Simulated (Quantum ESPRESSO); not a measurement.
# Photoemission and inverse photoemission of GeSe monolayer stretched by 1 %

GeSe monolayer stretched by 1 %, a = 3.858 Å and b = 4.424 Å in the plane. Computed with PBEsol in Quantum ESPRESSO (a plane-wave cutoff of 544 eV and 8 × 6 × 1 k-points). Each shell's density of states is weighted with its atomic cross section and broadened (Gaussian of 0.6 eV, Lorentzian of 0.1 eV). Atoms further below the surface count less. The inverse spectrum is the broadened density of empty states without matrix elements.

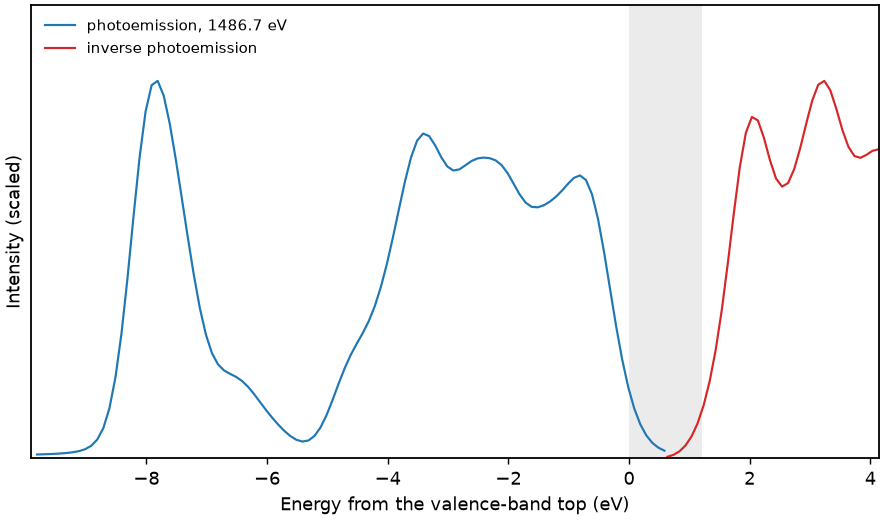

The levels leave a gap of 1.2 eV (shaded). Read at a tenth of each curve's maximum in the plot, the two spectra stand 1.0 eV apart: broadening carries the photoemission edge 0.2 eV into the gap. By the density of states the highest filled states are a mix of Se 4p (57 %), Ge 4p (23 %) and Ge 4s (18 %); the lowest empty ones are mainly Ge 4p (68 %) with Se 4p (18 %).

PBEsol as a rule gives too small a gap.

Measured cost of this study's runs, whether or not they are used above (PBEsol, GeSe, 4 atoms, k-mesh 8×6×1, cutoff 544.2 eV), all on 4 MPI ranks of Arm Neoverse N1, shared host:

| program | run | wall time |
| --- | --- | --- |
| Quantum ESPRESSO's pw.x | SCF | 63 s |
| Quantum ESPRESSO's projwfc.x | projections | 1.8 s |

Each time is that of one step. Some steps read the files of earlier runs, which need not all be listed here.

[This study's Quantum ESPRESSO runs used version 7.5.]
